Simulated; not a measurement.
## SiH4O: geometry relaxation

System: SiH4O.
Method: RKS PBE0-D4/def2-TZVP.

Figures and captions count atoms from 1; the log counts them from 0 in places.

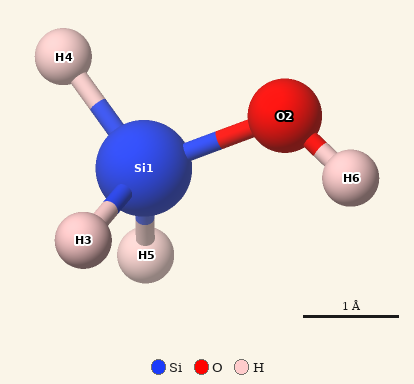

Fig. 1: The starting structure (ball-and-stick view, seen at a tilt; atoms are numbered from 1 in the order of the input). Bond lengths as drawn: H–O 0.98 Å, H–Si 1.48 to 1.49 Å and O–Si 1.63 Å.

The input
```yaml
crystal:
  periodic: [false, false, false]
  atoms:
    - {symbol: Si, position_ang: [0.213264, -0.196122, 1.848132]}
    - {symbol: O, position_ang: [-0.636345, 0.633793, 0.731292]}
    - {symbol: H, position_ang: [1.684483, 0.038197, 1.739495]}
    - {symbol: H, position_ang: [-0.241693, 0.256457, 3.186504]}
    - {symbol: H, position_ang: [0.004369, -1.671696, 1.746525]}
    - {symbol: H, position_ang: [-0.457331, 0.450755, -0.219310]}
basis:
  gaussian: {orbitals: def2-TZVP}
hamiltonian: {xc: pbe0, dispersion: d4}
relax: {f_tol: 0.005, max_steps: 200}
```

Command:
```bash
dft run in.yaml --threads 4 --pin off --events-out ev --progress --plain --max-ram 9574MiB
```

What the program printed
```
Functional definition: PBE0
  name "PBE0"
  cite "Adamo & Barone, J. Chem. Phys. 110, 6158 (1999) doi:10.1063/1.478522"
  cite "Perdew, Burke & Ernzerhof, Phys. Rev. Lett. 77, 3865 (1996) doi:10.1103/PhysRevLett.77.3865"
  parent pbe
  parameter a = 0.25
  parameter kappa = 0.804
  parameter beta = 0.06672455060314922
  exchange = (1 - a)*pbe_x(kappa = kappa, mu = beta*pi^2/3) + a*exact_x
  correlation = pbe_c(beta = beta)
595 factors; their error is unknown
mean field evaluation 1: about -9982.2515 eV, gradient 5.0e1 eV
mean field evaluation 2: about -9974.7965 eV, gradient 8.1e1 eV
mean field evaluation 4: about -9986.1652 eV, gradient 1.1e0 eV
mean field evaluation 8: about -9986.2058 eV, gradient 1.7e-1 eV
mean field -9986.20583767 eV, -366.9862956411 hartree, gradient 3.9e-5 eV, S^2 0.000000; 0 other end points of the search recorded, 0 dependent functions left out
the calculation of the forces begins
reference -9986.20586304 eV, -366.9862965734 hartree; 13, 13 occupied and 79, 79 virtual orbitals, 595 factors
relax step   1: F+E_penalty+E_count = -9986.25894063 eV  Δ(F+E_penalty+E_count) = +0.000e0 eV  max|allowed force component| = 1.597e0 eV/Å  Δτ_max = 0.0000 Å  (23 SCF iters, accepted)
these checks for a lower state are left out or cut short: starts, cluster_reference, orbital_swaps, neighbouring_geometries, increment
595 factors; their error is unknown
mean field evaluation 16: about -9986.1882 eV, gradient 1.5e0 eV
mean field -9986.23015189 eV, -366.9871891720 hartree, gradient 8.1e-6 eV, S^2 0.000000; 0 other end points of the search recorded, 0 dependent functions left out
the calculation of the forces begins
reference -9986.23017721 eV, -366.9871901024 hartree; 13, 13 occupied and 79, 79 virtual orbitals, 595 factors
relax step   2: F+E_penalty+E_count = -9986.28320955 eV  Δ(F+E_penalty+E_count) = -2.427e-2 eV  max|allowed force component| = 5.439e-1 eV/Å  Δτ_max = 0.0220 Å  (28 SCF iters, accepted)
these checks for a lower state are left out or cut short: starts, cluster_reference, orbital_swaps, neighbouring_geometries, increment
595 factors; their error is unknown
mean field -9986.23317134 eV, -366.9873001349 hartree, gradient 8.3e-6 eV, S^2 0.000000; 0 other end points of the search recorded, 0 dependent functions left out
the calculation of the forces begins
reference -9986.23319669 eV, -366.9873010665 hartree; 13, 13 occupied and 79, 79 virtual orbitals, 595 factors
relax step   3: F+E_penalty+E_count = -9986.28617858 eV  Δ(F+E_penalty+E_count) = -2.969e-3 eV  max|allowed force component| = 5.209e-2 eV/Å  Δτ_max = 0.0049 Å  (28 SCF iters, accepted)
these checks for a lower state are left out or cut short: starts, cluster_reference, orbital_swaps, neighbouring_geometries, increment
595 factors; their error is unknown
mean field evaluation 32: about -9986.2333 eV, gradient 3.7e-5 eV
mean field -9986.23327090 eV, -366.9873037934 hartree, gradient 1.6e-5 eV, S^2 0.000000; 0 other end points of the search recorded, 0 dependent functions left out
the calculation of the forces begins
reference -9986.23329627 eV, -366.9873047259 hartree; 13, 13 occupied and 79, 79 virtual orbitals, 595 factors
relax step   4: F+E_penalty+E_count = -9986.28626998 eV  Δ(F+E_penalty+E_count) = -9.140e-5 eV  max|allowed force component| = 9.140e-3 eV/Å  Δτ_max = 0.0017 Å  (20 SCF iters, accepted)
these checks for a lower state are left out or cut short: starts, cluster_reference, orbital_swaps, neighbouring_geometries, increment
595 factors; their error is unknown
mean field -9986.23328663 eV, -366.9873043716 hartree, gradient 7.9e-6 eV, S^2 0.000000; 0 other end points of the search recorded, 0 dependent functions left out
the calculation of the forces begins
reference -9986.23331200 eV, -366.9873053041 hartree; 13, 13 occupied and 79, 79 virtual orbitals, 595 factors
relax step   5: F+E_penalty+E_count = -9986.28628549 eV  Δ(F+E_penalty+E_count) = -1.551e-5 eV  max|allowed force component| = 5.358e-3 eV/Å  Δτ_max = 0.0021 Å  (21 SCF iters, accepted)
these checks for a lower state are left out or cut short: starts, cluster_reference, orbital_swaps, neighbouring_geometries, increment
595 factors; their error is unknown
mean field -9986.23328783 eV, -366.9873044157 hartree, gradient 7.6e-5 eV, S^2 0.000000; 0 other end points of the search recorded, 0 dependent functions left out
the calculation of the forces begins
reference -9986.23331321 eV, -366.9873053482 hartree; 13, 13 occupied and 79, 79 virtual orbitals, 595 factors
relax step   6: F+E_penalty+E_count = -9986.28628677 eV  Δ(F+E_penalty+E_count) = -1.278e-6 eV  max|allowed force component| = 1.073e-3 eV/Å  Δτ_max = 0.0005 Å  (17 SCF iters, accepted)
```

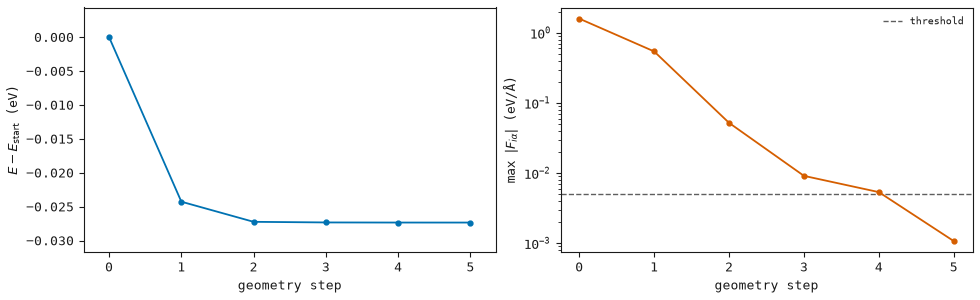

Fig. 2: Progress of the relaxation, step by step (the first geometry is step 0 here and step 1 in the log).

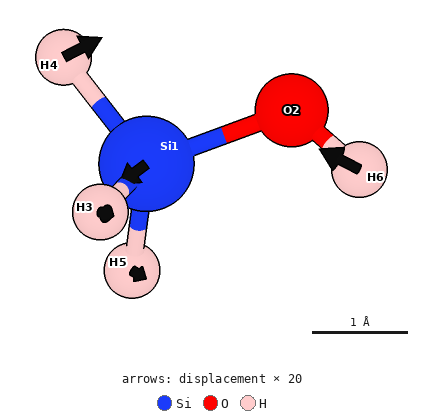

Fig. 3: The starting structure with the displacements as black arrows, magnified 20 times (ball-and-stick view, seen at a tilt). The two geometries are laid on each other by the best rigid fit. The largest move after the best rigid fit is that of H6, 0.025 Å. By element the largest moves are H 0.025 Å, Si 0.019 Å, O 0.004 Å. Among the contacts that change: O2–H6 0.984 → 0.958 Å, Si1–O2 1.630 → 1.648 Å, Si1–H3 1.494 → 1.489 Å. Over 5 geometry steps the energy falls by 0.027 eV. The largest force component goes from 1.6 to 0.0011 eV/Å. (Atoms are counted from 1 in the order of the input.)

```
595 factors; their error is unknown
mean field -9986.23328783 eV, -366.9873044157 hartree, gradient 7.6e-5 eV, S^2 0.000000; 1 other end points of the search recorded, 0 dependent functions left out
the calculation of the forces begins
reference -9986.23331321 eV, -366.9873053482 hartree; 13, 13 occupied and 79, 79 virtual orbitals, 595 factors
Total energy: -9986.28631215 eV, -366.9892530234 hartree
Atom 0 at     0.225297    -0.208214     1.856469 Å, force    -0.000149     0.000123    -0.001073 eV/Å
Atom 1 at    -0.634786     0.631430     0.729247 Å, force    -0.000238     0.000171    -0.000021 eV/Å
Atom 2 at     1.687642     0.042002     1.730325 Å, force     0.000253    -0.000080     0.000374 eV/Å
Atom 3 at    -0.255044     0.269680     3.172784 Å, force     0.000023    -0.000009    -0.000269 eV/Å
Atom 4 at     0.000681    -1.675365     1.738181 Å, force     0.000091    -0.000274     0.000424 eV/Å
Atom 5 at    -0.457044     0.451851    -0.194368 Å, force     0.000020     0.000069     0.000565 eV/Å
Dipole moment:     0.121990    -0.121104    -0.223924 e Å
```

Trajectory as extended XYZ (Å, eV, eV/Å), 6 frames, from step=1 to step=6
```
6
Properties=species:S:1:pos:R:3:forces:R:3 step=1 energy=-9986.25894
Si    0.2133   -0.1961    1.8481    0.4478  -0.4390   0.5026
O    -0.6363    0.6338    0.7313   -0.0498   0.0380  -1.5973
H     1.6845    0.0382    1.7395   -0.0764   0.0362  -0.0492
H    -0.2417    0.2565    3.1865   -0.0533   0.0523  -0.0999
H     0.0044   -1.6717    1.7465   -0.0374   0.0758  -0.0491
H    -0.4573    0.4508   -0.2193   -0.2308   0.2368   1.2928
6
Properties=species:S:1:pos:R:3:forces:R:3 step=2 energy=-9986.28321
Si    0.2220   -0.2048    1.8528    0.2077  -0.2030   0.2751
O    -0.6319    0.6293    0.7330   -0.1159   0.1103  -0.5439
H     1.6871    0.0439    1.7310   -0.0294  -0.0048  -0.0064
H    -0.2528    0.2674    3.1752   -0.0032   0.0030  -0.0331
H    -0.0013   -1.6745    1.7381    0.0043   0.0295  -0.0063
H    -0.4563    0.4501   -0.1974   -0.0635   0.0649   0.3147
6
Properties=species:S:1:pos:R:3:forces:R:3 step=3 energy=-9986.28618
Si    0.2246   -0.2074    1.8560    0.0391  -0.0384   0.0356
O    -0.6334    0.6307    0.7288   -0.0419   0.0412   0.0234
H     1.6877    0.0407    1.7310   -0.0039   0.0055   0.0004
H    -0.2554    0.2699    3.1730   -0.0010   0.0011  -0.0077
H     0.0019   -1.6751    1.7383   -0.0055   0.0038   0.0005
H    -0.4587    0.4526   -0.1945    0.0133  -0.0132  -0.0521
6
Properties=species:S:1:pos:R:3:forces:R:3 step=4 energy=-9986.28627
Si    0.2258   -0.2085    1.8562    0.0030  -0.0029   0.0026
O    -0.6338    0.6309    0.7290   -0.0091   0.0088   0.0040
H     1.6883    0.0421    1.7316   -0.0014  -0.0023  -0.0017
H    -0.2550    0.2696    3.1723   -0.0008   0.0007  -0.0002
H     0.0006   -1.6758    1.7390    0.0023   0.0015  -0.0016
H    -0.4590    0.4531   -0.1953    0.0061  -0.0058  -0.0032
6
Properties=species:S:1:pos:R:3:forces:R:3 step=5 energy=-9986.28629
Si    0.2254   -0.2083    1.8562    0.0001   0.0001   0.0054
O    -0.6347    0.6315    0.7292   -0.0011   0.0009   0.0011
H     1.6878    0.0421    1.7307   -0.0004  -0.0008  -0.0015
H    -0.2550    0.2696    3.1724   -0.0001   0.0002   0.0000
H     0.0006   -1.6755    1.7385    0.0008   0.0003  -0.0015
H    -0.4574    0.4520   -0.1944    0.0007  -0.0006  -0.0035
6
Properties=species:S:1:pos:R:3:forces:R:3 step=6 energy=-9986.28629
Si    0.2253   -0.2082    1.8565   -0.0001   0.0001  -0.0011
O    -0.6348    0.6314    0.7292   -0.0002   0.0002   0.0000
H     1.6876    0.0420    1.7303    0.0003  -0.0001   0.0004
H    -0.2550    0.2697    3.1728    0.0000   0.0000  -0.0003
H     0.0007   -1.6754    1.7382    0.0001  -0.0003   0.0004
H    -0.4570    0.4519   -0.1944    0.0000   0.0001   0.0006
```

Key numbers

| quantity | value |
| --- | --- |
| outcome | converged |
| total energy | −9986.2863 eV |
| mean-field energy | −9986.2333 eV |
| dispersion energy | −0.0530 eV |
| SCF solution under orbital rotations | stable |
| largest force (length of the vector) at the end | 0.001 eV/Å |
| dipole moment | 1.36 D |
| hardware | 4 threads of Arm Neoverse V1, 23 GiB of memory available, shared host |
| wall time | 3.2 s (CPU time 11 s) |
| peak memory | 0.53 GiB |
